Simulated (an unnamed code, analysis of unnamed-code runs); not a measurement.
# Charge state +1 of V_O (site 2) in TiAl2O5 (Cmcm)

Wanted: the geometry of V_O (site 2) at charge +1 in TiAl2O5 (Cmcm), and the states that it brings. We take a cell of 96 host atoms with 1 O taken out.

Method: plane-wave PAW DFT, PBEsol; relaxation and single points of a defect supercell at fixed charge in a uniform background, in the unnamed code.

### 1. Set-up

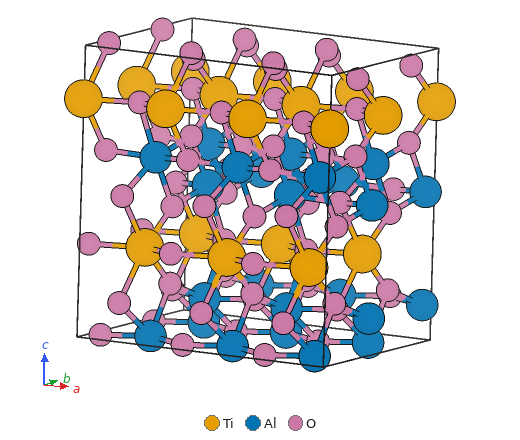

Start, viewed from a free direction; titanium orange, aluminium blue, oxygen pink. Bonds to atoms that aren't drawn are left out. Some periodic images of atoms are drawn too.

The cell holds 95 atoms: 12 Ti, 24 Al and 59 O. Its edges and angles: a = 10.812 Å, b = 10.030 Å, c = 9.641 Å, α = 90.0°, β = 90.0°, γ = 111.1°. It derives from TiAl2O5 (space group Cmcm). Nearest the centre at fractional (0.396, 0.688, 0.433): Al22 at 1.86 Å, Al54 at 1.86 Å, Al53 at 2.00 Å, Ti49 at 2.13 Å, O25 at 2.50 Å, O57 at 2.50 Å, O62 at 2.55 Å, O29 at 2.56 Å. The cell carries charge +1.

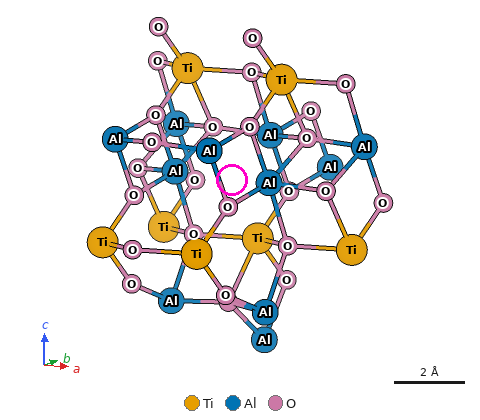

The atoms within 5 Å of the centre. A ring marks the centre wherever it is empty.

Known beforehand: the electronic dielectric constant, (4.04, 4.01, 4.42), and the static one, (10.47, 9.50, 23.16), from a response run on this crystal (DFPT, PBEsol) at that run's own cell.

The cell's shortest repeat is 9.6 Å.

Spin is on, and the cell's moment is fixed at 1 μB.

### 2. Relaxation, PBEsol

Each atom starts 0.03 Å or so off its site in a random direction. Forces are taken at the zone centre alone. The cell holds 1 electron fewer than the neutral one, with a uniform background that keeps it neutral on the whole. The electron count is odd, so at least one spin is unpaired; this run locks the moment at 1 μB.

qp1_M1.relax_smeared/input.yaml reads:

```yaml
crystal:
  lattice:
    - [-3.60384442, 0.0, 0.0]
    - [1.80192221, -4.68023233, 0.0]
    - [0.0, 0.0, 9.64149422]
  atoms:
    - { symbol: Ti, position: [0.31511455, 0.6302291, 0.25] }
    - { symbol: Ti, position: [0.68488545, 0.3697709, 0.75] }
    - { symbol: Al, position: [0.3592375, 0.71847499, 0.94385021] }
    - { symbol: Al, position: [0.6407625, 0.28152501, 0.05614979] }
    - { symbol: Al, position: [0.3592375, 0.71847499, 0.55614979] }
    - { symbol: Al, position: [0.6407625, 0.28152501, 0.44385021] }
    - { symbol: O, position: [0.18764941, 0.37529883, 0.06674334] }
    - { symbol: O, position: [0.81235059, 0.62470117, 0.93325666] }
    - { symbol: O, position: [0.81235059, 0.62470117, 0.56674334] }
    - { symbol: O, position: [0.18764941, 0.37529883, 0.43325666] }
    - { symbol: O, position: [0.4553213, 0.91064261, 0.11760341] }
    - { symbol: O, position: [0.5446787, 0.08935739, 0.88239659] }
    - { symbol: O, position: [0.7357844, 0.47156881, 0.25] }
    - { symbol: O, position: [0.2642156, 0.52843119, 0.75] }
    - { symbol: O, position: [0.4553213, 0.91064261, 0.38239659] }
    - { symbol: O, position: [0.5446787, 0.08935739, 0.61760341] }
  supercell: [3, 2, 1]
  defects: [{ vacancy: 57 }]
total_charge: 1
basis:
  ecutwfc: 420
  xc_grid: 2
hamiltonian:
  xc: pbesol
kpoints:
  mp_grid: { grid: [1, 1, 1] }
magnetization:
  spin_polarized: true
  initial_magnetization: 1
  spin_locking: { lock_magnetization: hard }
scf:
  occupations: { method: fermi_dirac, width: 0.01 }
  max_iter: 80
output:
  forces: true
  charged_corrections: { epsilon: [4.04, 4.01, 4.42], static_epsilon: [10.47, 9.5, 23.16] }
relax:
  f_tol: 0.01
  max_steps: 80
  random_displacement: { amplitude: 0.03, seed: 7 }
checkpoint:
  write: "../qp1_M1.relax_smeared.run"
  compress: false
  write_wavefunctions: true
  write_every: 100000
```

Started as:

```console
dft run input.yaml --threads 4 --pin off --max-ram 7536MiB --backend cpu --events-out ev --progress --plain --runs-dir out
```

Numbers of over 12 decimals in the logs are rounded to 6 here.

The program printed:

```text
[... repeated set-up lines and file paths are left out, and long positions are rounded to six places ...]
Engine: dft, x86_64-unknown-linux-gnu
Pseudopotentials: kind: paw
Pseudopotential: Ti, paw, valence charge 12, recommended cutoff 420 eV (normal), Ti.paw
Pseudopotential: Al, paw, valence charge 3, recommended cutoff 420 eV (normal), Al.paw
Pseudopotential: O, paw, valence charge 6, recommended cutoff 420 eV (normal), O.paw
Functional definition: PBEsol
  exchange = pbesol_x
  correlation = pbesol_c
Crystal: 95 atoms, lattice volume = 975.729 Å³
Basis set: ecut = 420 eV, 19047 PW (Γ), exchange–correlation on 150×144×144 points (8 copies of the dense FFT grid, shifted against one another)
Bands: 380, of which v1, the nominal top of the filled ones, is band 285 counted from 1 (284 counted from 0)
Symmetry: 1 space group operations
k-points: 1
Non-local potential: Ti, projectors of the file, l = 0: 3, l = 1: 2, l = 2: 3, l = 3: 1
Non-local potential: Al, projectors of the file, l = 0: 2, l = 1: 2, l = 2: 1
Non-local potential: O, projectors of the file, l = 0: 2, l = 1: 2, l = 2: 1
PAW form: soft (Blöchl's): semilocal exchange-correlation on the pseudo side does not see the compensation charge
PAW frozen core: Ti, regenerated for the run's functional, and the local potential with it (the file was generated under x = pbe(κ = 0.804, μ = 0.219515), c = pbe(β = 0.066725))
PAW frozen core: Al, regenerated for the run's functional, and the local potential with it (the file was generated under x = pbe(κ = 0.804, μ = 0.219515), c = pbe(β = 0.066725))
PAW frozen core: O, regenerated for the run's functional, and the local potential with it (the file was generated under x = pbe(κ = 0.804, μ = 0.219515), c = pbe(β = 0.066725))
PAW one-centre angular grid: Ti, 590 points (default); XC on 64 Gauss nodes
PAW one-centre angular grid: Al, 110 points (default); XC on 64 Gauss nodes
PAW one-centre angular grid: O, 110 points (default); XC on 64 Gauss nodes
Initial density: superposition of atomic densities (chi_scale 0.1, normalization cell, long waves kept (reshape's long-wave potential 0.24 eV rms))
Starting moments: Σ|m| = 1 μB on 95 of 95 sites
Initial wavefunctions: pseudopotential atomic-orbital guess
Functional: x = pbesol(κ = 0.804, μ = 0.123457), c = pbesol(β = 0.046)
SCF iter   1: F=—  HF=-75544.100380 eV  |F-HF|=—  |Δ(HF+E_count)|=         —  Δρ=4.70e-2 (↑4.70e-2 ↓4.42e-2)  dr2=1.22e2  dr2_m=3.79e-1  M=1.000 μB ∫|m|=1.048 μB  β_m=0.30  ethr=3.10e-3  ⟨swp⟩=6.0  Hψ=3208  notcnv=0  defer=26
preconditioner: auto → Resta (q_TF=auto, 2.494 Å⁻¹)  ε∞=5.4  [insulator: Δε(μ)=0.171 eV  Ē_g=12.286 eV  σ=0.010 eV  W_gap=1.00  n_scr=250 (ndim 8)  ℏωp=25.9 eV  f_vac=0.000  D(μ)=0.04/eV (n_scr^D=0)  ε∞_Penn≈5.4]
spin=Collinear: Resta preconditioning applied to the charge; magnetization (m = ρ↑ − ρ↓) channel mixes plain (no charge-response kernel on spin).
SCF iter   2: F=—  HF=-75523.451016 eV  |F-HF|=—  |Δ(HF+E_count)|=    2.06e1  Δρ=2.77e-2 (↑2.74e-2 ↓2.77e-2)  dr2=3.96e1  dr2_m=6.93e-2  M=1.000 μB ∫|m|=1.030 μB  β_m=0.44  ethr=3.10e-3  ⟨swp⟩=2.0  Hψ=1441  notcnv=0  defer=171
SCF iter   3: F=—  HF=-75514.931380 eV  |F-HF|=—  |Δ(HF+E_count)|=    8.52e0  Δρ=1.93e-2 (↑1.93e-2 ↓1.90e-2)  dr2=1.79e1  dr2_m=1.26e-2  M=1.000 μB ∫|m|=1.031 μB  β_m=0.42  ethr=3.10e-3  ⟨swp⟩=3.0  Hψ=2060  notcnv=0  defer=183
SCF iter   4: F=—  HF=-75512.533038 eV  |F-HF|=—  |Δ(HF+E_count)|=    2.40e0  Δρ=8.33e-3 (↑8.33e-3 ↓8.32e-3)  dr2=1.91e0  dr2_m=2.91e-3  M=1.000 μB ∫|m|=1.043 μB  β_m=0.54  ethr=3.10e-3  ⟨swp⟩=3.0  Hψ=1735  notcnv=0  defer=181
SCF iter   5: F=—  HF=-75512.430310 eV  |F-HF|=—  |Δ(HF+E_count)|=   1.03e-1  Δρ=3.89e-3 (↑3.89e-3 ↓3.86e-3)  dr2=6.91e-1  dr2_m=2.93e-4  M=1.000 μB ∫|m|=1.037 μB  β_m=0.50  ethr=3.35e-4  ⟨swp⟩=5.5  Hψ=1148  notcnv=0  defer=181
SCF iter   6: F=—  HF=-75512.386105 eV  |F-HF|=—  |Δ(HF+E_count)|=   4.42e-2  Δρ=1.26e-3 (↑1.26e-3 ↓1.19e-3)  dr2=7.79e-2  dr2_m=2.30e-4  M=1.000 μB ∫|m|=1.044 μB  β_m=0.58  ethr=1.22e-4  ⟨swp⟩=3.5  Hψ=897  notcnv=0  defer=183
SCF iter   7: F=—  HF=-75512.420808 eV  |F-HF|=—  |Δ(HF+E_count)|=   3.47e-2  Δρ=6.00e-4 (↑6.00e-4 ↓5.96e-4)  dr2=1.97e-2  dr2_m=4.37e-5  M=1.000 μB ∫|m|=1.039 μB  β_m=0.76  ethr=1.37e-5  ⟨swp⟩=3.0  Hψ=1285  notcnv=0  defer=183
SCF iter   8: F=—  HF=-75512.441172 eV  |F-HF|=—  |Δ(HF+E_count)|=   2.04e-2  Δρ=4.23e-4 (↑4.20e-4 ↓4.23e-4)  dr2=7.95e-3  dr2_m=7.42e-6  M=1.000 μB ∫|m|=1.038 μB  β_m=0.71  ethr=3.47e-6  ⟨swp⟩=3.0  Hψ=1012  notcnv=0  defer=183
SCF iter   9: F=—  HF=-75512.442775 eV  |F-HF|=—  |Δ(HF+E_count)|=   1.60e-3  Δρ=1.99e-4 (↑1.99e-4 ↓1.85e-4)  dr2=1.77e-3  dr2_m=7.89e-6  M=1.000 μB ∫|m|=1.038 μB  β_m=0.70  ethr=1.40e-6  ⟨swp⟩=4.0  Hψ=1145  notcnv=0  defer=183
SCF iter  10: F=—  HF=-75512.444760 eV  |F-HF|=—  |Δ(HF+E_count)|=   1.99e-3  Δρ=1.01e-4 (↑1.01e-4 ↓8.92e-5)  dr2=3.95e-4  dr2_m=3.73e-6  M=1.000 μB ∫|m|=1.038 μB  β_m=0.65  ethr=3.12e-7  ⟨swp⟩=2.0  Hψ=1327  notcnv=0  defer=183
SCF iter  11: F=—  HF=-75512.444814 eV  |F-HF|=—  |Δ(HF+E_count)|=   5.31e-5  Δρ=3.53e-5 (↑3.38e-5 ↓3.53e-5)  dr2=4.40e-5  dr2_m=9.31e-7  M=1.000 μB ∫|m|=1.038 μB  β_m=0.67  ethr=6.95e-8  ⟨swp⟩=2.0  Hψ=1146  notcnv=0  defer=183
SCF iter  12: F=—  HF=-75512.444828 eV  |F-HF|=—  |Δ(HF+E_count)|=   1.41e-5  Δρ=2.13e-5 (↑2.13e-5 ↓1.74e-5)  dr2=1.41e-5  dr2_m=2.20e-7  M=1.000 μB ∫|m|=1.038 μB  β_m=0.69  ethr=7.73e-9  ⟨swp⟩=2.0  Hψ=1122  notcnv=0  defer=183
SCF iter  13: F=-75512.444836 eV  HF=-75512.444835 eV  |F-HF|=9.74e-7  |Δ(HF+E_count)|=   7.05e-6  Δρ=6.45e-6 (↑5.83e-6 ↓6.45e-6)  dr2=1.86e-6  dr2_m=1.24e-8  M=1.000 μB ∫|m|=1.038 μB  ethr=4.39e-10  ⟨swp⟩=2.0  Hψ=2242  notcnv=0
SCF 1 converged in 13 iterations: F = -75512.444836 eV  dr2 = 1.86e-6
  greatest PAW one-centre occupation: 0.999 electrons in one spin orbital (limit 2), on the Ti atom at site 32 (counted from 0), in its partial waves of l = 0
relax step   1: F+E_penalty+E_count = -75512.44483560 eV  Δ(F+E_penalty+E_count) = +0.000e0 eV  max|allowed force component| = 2.468e0 eV/Å  Δτ_max = 0.0000 Å  (13 SCF iters, dr2 threshold 2.50e-6 eV, accepted)
[... the SCF cycles and remarks between the steps are left out from here to the last step ...]
relax step   2: F+E_penalty+E_count = -75513.68386933 eV  Δ(F+E_penalty+E_count) = -1.239e0 eV  max|allowed force component| = 1.072e0 eV/Å  Δτ_max = 0.0932 Å  (6 SCF iters, dr2 threshold 1.00e-4 eV, accepted)
relax step   3: F+E_penalty+E_count = -75514.18852013 eV  Δ(F+E_penalty+E_count) = -5.047e-1 eV  max|allowed force component| = 3.691e-1 eV/Å  Δτ_max = 0.1116 Å  (8 SCF iters, dr2 threshold 7.18e-5 eV, accepted)
relax step   4: F+E_penalty+E_count = -75514.20729321 eV  Δ(F+E_penalty+E_count) = -1.877e-2 eV  max|allowed force component| = 6.066e-2 eV/Å  Δτ_max = 0.0228 Å  (6 SCF iters, dr2 threshold 1.62e-5 eV, accepted)
relax step   5: F+E_penalty+E_count = -75514.20884682 eV  Δ(F+E_penalty+E_count) = -1.554e-3 eV  max|allowed force component| = 1.677e-2 eV/Å  Δτ_max = 0.0076 Å  (8 SCF iters, dr2 threshold 2.30e-7 eV, accepted)
SCF iter   1: F=—  HF=-75514.207316 eV  |F-HF|=—  |Δ(HF+E_count)|=         —  Δρ=6.67e-5 (↑6.67e-5 ↓6.26e-5)  dr2=8.92e-5  dr2_m=3.02e-6  M=1.000 μB ∫|m|=1.059 μB  β_m=0.30  ethr=2.08e-7  ⟨swp⟩=4.0  Hψ=1768  notcnv=0  defer=173
SCF iter   2: F=—  HF=-75514.208942 eV  |F-HF|=—  |Δ(HF+E_count)|=   1.63e-3  Δρ=4.58e-5 (↑4.58e-5 ↓4.28e-5)  dr2=3.95e-5  dr2_m=1.63e-6  M=1.000 μB ∫|m|=1.059 μB  β_m=0.57  ethr=1.57e-8  ⟨swp⟩=1.5  Hψ=875  notcnv=0  defer=173
SCF iter   3: F=—  HF=-75514.208937 eV  |F-HF|=—  |Δ(HF+E_count)|=   5.26e-6  Δρ=1.57e-5 (↑1.57e-5 ↓1.47e-5)  dr2=8.51e-6  dr2_m=1.33e-7  M=1.000 μB ∫|m|=1.060 μB  β_m=0.54  ethr=6.94e-9  ⟨swp⟩=2.0  Hψ=1130  notcnv=0  defer=173
SCF iter   4: F=—  HF=-75514.208935 eV  |F-HF|=—  |Δ(HF+E_count)|=   1.14e-6  Δρ=4.61e-6 (↑4.61e-6 ↓4.49e-6)  dr2=8.57e-7  dr2_m=5.70e-9  M=1.000 μB ∫|m|=1.060 μB  β_m=0.59  ethr=1.50e-9  ⟨swp⟩=2.0  Hψ=993  notcnv=0  defer=173
SCF iter   5: F=—  HF=-75514.208935 eV  |F-HF|=—  |Δ(HF+E_count)|=   4.30e-8  Δρ=2.14e-6 (↑2.11e-6 ↓2.14e-6)  dr2=1.79e-7  dr2_m=1.22e-9  M=1.000 μB ∫|m|=1.060 μB  β_m=0.63  ethr=1.51e-10  ⟨swp⟩=2.0  Hψ=1104  notcnv=0  defer=173
iter 6 did not close the SCF: its close was put off for a magnetic moment that had not settled (scf_convergence_deferred on its scf_iter line)
SCF iter   6: F=-75514.208935 eV  HF=-75514.208935 eV  |F-HF|=7.42e-10  |Δ(HF+E_count)|=   1.85e-8  Δρ=9.29e-7 (↑9.29e-7 ↓8.25e-7)  dr2=2.70e-8  dr2_m=1.22e-9  M=1.000 μB ∫|m|=1.060 μB  β_m=0.67  ethr=1.76e-11  ⟨swp⟩=3.5  Hψ=1817  notcnv=0
SCF iter   7: F=-75514.208935 eV  HF=-75514.208935 eV  |F-HF|=4.37e-9  |Δ(HF+E_count)|=   1.10e-8  Δρ=5.15e-7 (↑4.88e-7 ↓5.15e-7)  dr2=1.03e-8  dr2_m=1.81e-10  M=1.000 μB ∫|m|=1.060 μB  ethr=4.74e-12  ⟨swp⟩=1.0  Hψ=1902  notcnv=0
SCF 6 converged in 7 iterations: F = -75514.208935 eV  dr2 = 1.03e-8
relax step   6: F+E_penalty+E_count = -75514.20893543 eV  Δ(F+E_penalty+E_count) = -8.861e-5 eV  max|allowed force component| = 5.075e-3 eV/Å  Δτ_max = 0.0020 Å  (7 SCF iters, accepted)
NSCF: frozen V_eff on 1 k-points
the band table was solved once a step of the walk had ended and its energy, with any forces and stress, was formed, with the checks that follow a solve (3238 applications of the Hamiltonian). They found nothing against the state; [...]
SCF converged after 7 iterations
Stability checked in part: among states of this total moment the steps that led to this state did not find it unstable. No probe was made; neither looks for a lower state of another moment (fixed_total_moment; see scf.lower_state_search)
Magnetization: 1.0000 μB (285.0000 up, 284.0000 down)
Absolute magnetization: 1.0621 μB (∫|ρ↑−ρ↓|, with the PAW one-centre terms)
Spin contamination: 0.0022 ħ² per cell (⟨S²⟩ above its minimum at these occupations)
Per-site moments (μB) at R_I (Å): [(0.011941, 0.756935), (0.00214942, 0.755006), (-1.5710327136978288e-6, 0.759689), [... 92 left out ...]
Free energy (F): -75514.208935 eV
Harris-Foulkes:  -75514.208935 eV  (|F-HF|=4.37e-9)
Internal energy: -75514.208935 eV  (E = F + TS)
E sigma→0 (E₀):  -75514.208935 eV
Fermi energy:    9.530211 (↑ 9.530781, ↓ 8.265245) eV
--- Per-component energies (eV) ---
  E_band       = -2829.923531
  E_kinetic    = 14341.760668
  E_local      = -36983.934963  (includes V_loc(G=0)·N_el)
  E_nonlocal   = 3115.728897
  E_hartree    = 14335.615692
  E_xc         = -6465.465182
  E_vxc        = -7756.501735  (∫ρ·V_xc dr)
  E_paw        = -32164.278546  (= ΣΔE_a)
  E_vpaw       = -4218.355684  (= ΣTr[D̂ρ^β])
  E_aug_tail   = 0.147925  (compensation charges beyond the density's cutoff)
  E_ewald      = -31697.997361
  E_core_change = 4.213935  (= ΣΔE_core)
  E_smearing   = -0.000000  (= −TS)
  E_closure    = 0.000000  (closes the sum)
  E_deformation_potential = 16.933712  (in the stress; not in F)
  Σ components = -75514.208935   (vs F -75514.208935, Δ=0.00e0)
--- Forces (eV/Å), atoms counted from 1 ---
  atom   1  Ti     0.00124053     0.00209864    -0.00124019
  atom   2  Ti    -0.00059074    -0.00013558    -0.00040953
  [... 19 atoms left out ...]
  atom  22  Al    -0.00202007    -0.00101765     0.00057265
  [... 2 atoms left out ...]
  atom  25  O     -0.00095187    -0.00065079     0.00049817
  [... 3 atoms left out ...]
  atom  29  O      0.00116776     0.00100401     0.00003726
  [... 2 atoms left out ...]
  atom  32  O     -0.00000594     0.00076969    -0.00133040
  [... 16 atoms left out ...]
  atom  49  Ti     0.00434729     0.00060503    -0.00277959
  [... 3 atoms left out ...]
  atom  53  Al    -0.00057991    -0.00140917    -0.00185489
  atom  54  Al    -0.00406485     0.00055971    -0.00035556
  [... 2 atoms left out ...]
  atom  57  O      0.00169577     0.00066209     0.00078907
  [... 2 atoms left out ...]
  atom  60  O      0.00496040     0.00202210     0.00179463
  [... 1 atom left out ...]
  atom  62  O     -0.00243818    -0.00417200     0.00388367
  [... 33 atoms left out ...]
  max |Σ_I F_I| component: 3.17e-5 eV/Å
--- Charged-cell corrections in eV (Makov–Payne, q = +1.000 e, ε = [10.470, 9.500, 23.160]) ---
  F (periodic)     = -75514.208935  (uncorrected; the corrections below are reported, never added to it)
  E_corr1          = +0.145203  (monopole, q²α_M/2ε̄L, of the cell on which ε is isotropic)
  F Makov-Payne    = -75514.063733  (F + E_corr1; no measured alignment; for a localised charge, not one spread in a band: unchecked)
  no potential alignment in this run, which stands beside a crystal: run the host's input off dft write-host-input, and read the two finished runs by dft place-levels (neither reads a slab, a wire or a sheet, whose cell leaves a vacuum)
--- Band table (eV) ---
  k-point 0 ↑: bands = ["-49.2609", "-49.2462", "-49.2437", "-49.2400", [... 372 left out ...] "17.3381", "17.3702", "17.5037", "17.5284"]
  k-point 0 ↓: bands = ["-49.2319", "-49.2275", "-49.2182", "-49.2145", [... 372 left out ...] "17.3694", "17.4034", "17.5436", "17.6185"]
--- Relaxed structure (6 steps of the walk, 6 accepted, 0 SCFs on fresh bases) ---
  F+E_penalty+E_count = -75514.20893543 eV   max|allowed force component| = 5.075e-3 eV/Å
  atoms:
    - { symbol: Ti, position: [0.104520, 0.312853, 0.248947] }
    - { symbol: Ti, position: [0.228134, 0.183655, 0.750089] }
    [... 19 atoms left out ...]
    - { symbol: Al, position: [0.202098, 0.636403, 0.442588] }
    [... 2 atoms left out ...]
    - { symbol: O, position: [0.275736, 0.803735, 0.557959] }
    [... 3 atoms left out ...]
    - { symbol: O, position: [0.247948, 0.731300, 0.260467] }
    [... 2 atoms left out ...]
    - { symbol: O, position: [0.184975, 0.543350, 0.615418] }
    [... 16 atoms left out ...]
    - { symbol: Ti, position: [0.439417, 0.818771, 0.245511] }
    [... 3 atoms left out ...]
    - { symbol: Al, position: [0.456859, 0.871657, 0.568292] }
    - { symbol: Al, position: [0.555244, 0.638034, 0.442264] }
    [... 2 atoms left out ...]
    - { symbol: O, position: [0.593816, 0.805439, 0.558206] }
    [... 2 atoms left out ...]
    - { symbol: O, position: [0.573530, 0.732674, 0.259598] }
    [... 1 atom left out ...]
    - { symbol: O, position: [0.482484, 0.949059, 0.387372] }
    [... 33 atoms left out ...]
```

Wall time 1.8 min (4 threads of Intel Xeon Platinum 8488C (Sapphire Rapids), shared host); peak memory 2.4 GiB.

The steps of the relaxation:

```tsv
step	energy less that of the first step (eV)	largest force component (eV/Å)
1	0.0000	2.4677
2	-1.2390	1.0715
3	-1.7437	0.3691
4	-1.7625	0.0607
5	-1.7640	0.0168
6	-1.7641	0.0051
```

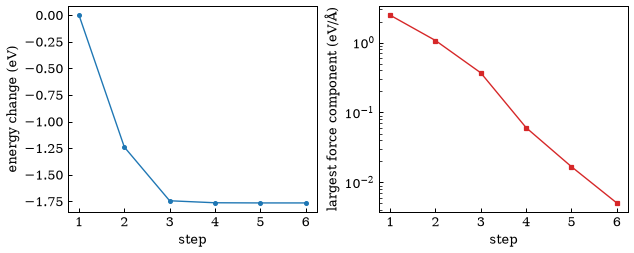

Energy and largest force along the relaxation.

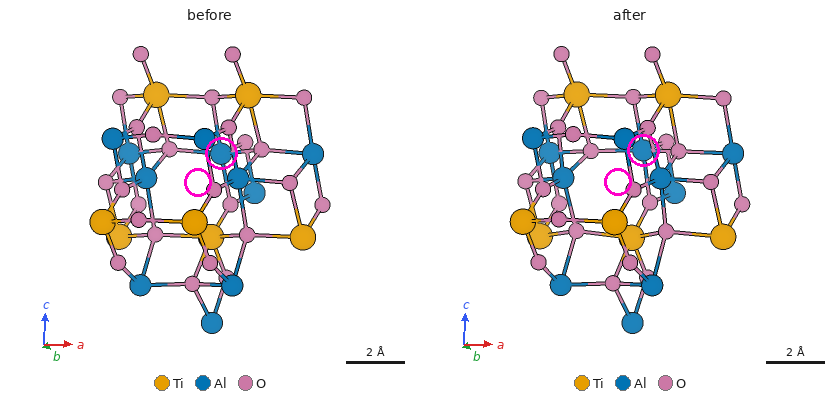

Before and after: the atoms that start within 5 Å of the centre. Al53, which moves most, is ringed if it is among them. A ring with no atom in it marks the empty centre.

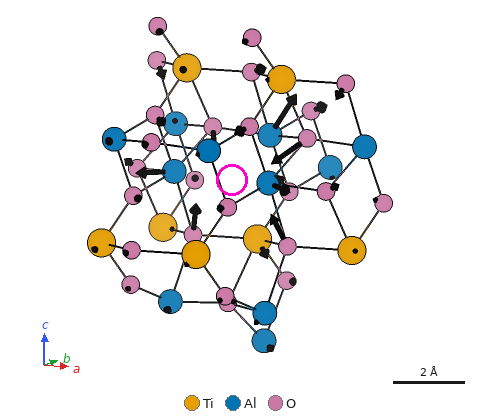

Displacements in the relaxation from the typed sites near the centre, exaggerated, the mean shift taken out; the longest in the cell stands for 0.16 Å. A ring marks the centre wherever it is empty.

The atoms that moved most (Å, from the sites as typed, ahead of the random displacement, the mean shift of all atoms taken out):

```tsv
atom	dx	dy	dz	length
Al53	0.002	-0.115	0.117	0.164
O25	-0.087	0.082	-0.085	0.146
O57	0.084	0.066	-0.082	0.135
O29	-0.048	0.044	0.101	0.120
Al22	0.106	0.042	-0.012	0.115
Al54	-0.102	0.027	-0.015	0.107
O60	0.041	0.031	0.093	0.106
Ti34	0.000	-0.073	0.025	0.077
```

The largest force component ends at 0.0051 eV/Å, within the tolerance of 0.01 eV/Å. The energy fell by 1.76 eV, counted from the randomly displaced start.

Neighbours of the ideal centre at the end:

```tsv
atom	distance (Å)
Al54	1.960
Al22	1.972
Al53	2.159
Ti49	2.187
O25	2.361
O57	2.368
O29	2.455
O60	2.464
O62	2.487
```

(Continued in part 2 of 2.)

[Logs are printed without paths, hosts, clocks, repeated set-up lines and the standing remarks that a program may print on its own settings, such as how far it seeks lower states.]

[Hosts, paths, dates, database ids (printed as entryN), source tags and the programs' standing remarks are cut or masked in the printed files.]

[A defect's name tells the site on which it was built; relaxed atoms can leave that site.]

[For some hosts the program warned that the k-mesh of the response run may be too coarse for force constants and the static dielectric constant; such warnings are not shown here.]
